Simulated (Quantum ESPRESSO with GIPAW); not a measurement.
# ¹H MAS NMR of ZnN₄H₈Cl₂ from first principles

ZnN₄H₈Cl₂ (space group C2/m, No. 12). Shieldings were computed by the GIPAW method with PBEsol in Quantum ESPRESSO, after the atoms had been relaxed in the given cell. A straight line, fitted to 11 measured shifts of other solids with a scatter of 0.6 ppm, turns shielding into shift; the zero is tetramethylsilane. The spectrum is drawn from the tensors for spinning at 30 kHz in 11.7 T, with lines 0.50 ppm wide; couplings between nuclei are left out.

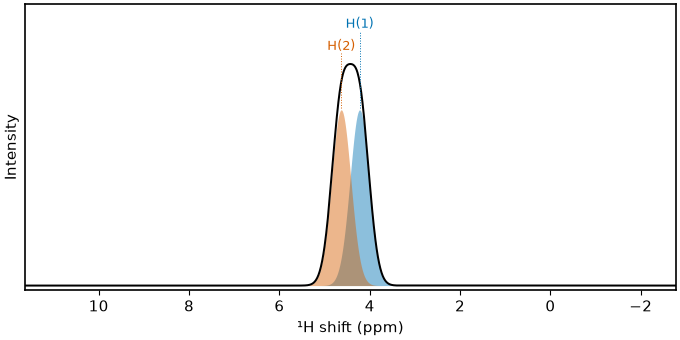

```
site                                             neighbours  atoms in the computed cell  shift (ppm)
H(2)  one N at 1.04 Å, with a hydrogen bond to Cl at 2.31 Å                           4         4.63
H(1)                                        one N at 1.04 Å                           4         4.22
```

Each line's area counts the atoms of its site, here 1 : 1 from left to right. The scale runs to the left, so the line farthest to the right belongs to the most shielded site, H(1). H(2) and H(1) lie 0.41 ppm apart, less than the width of the lines, and run into one.

Measured cost of this study's runs, whether or not they are used above (PBEsol, ZnH8N4Cl2, 15 atoms, k-mesh 3×3×5, cutoff 55 Ry), all on 4 MPI ranks of Arm Neoverse V1, shared host:

| program | run | wall time |
| --- | --- | --- |
| Quantum ESPRESSO's pw.x | SCF | 40 s |
| Quantum ESPRESSO's gipaw.x | NMR shieldings | 7.6 min |

Each time is that of one step. Some steps read the files of earlier runs, which need not all be listed here.

[This study's Quantum ESPRESSO runs used a patched development version (8.0dev).]
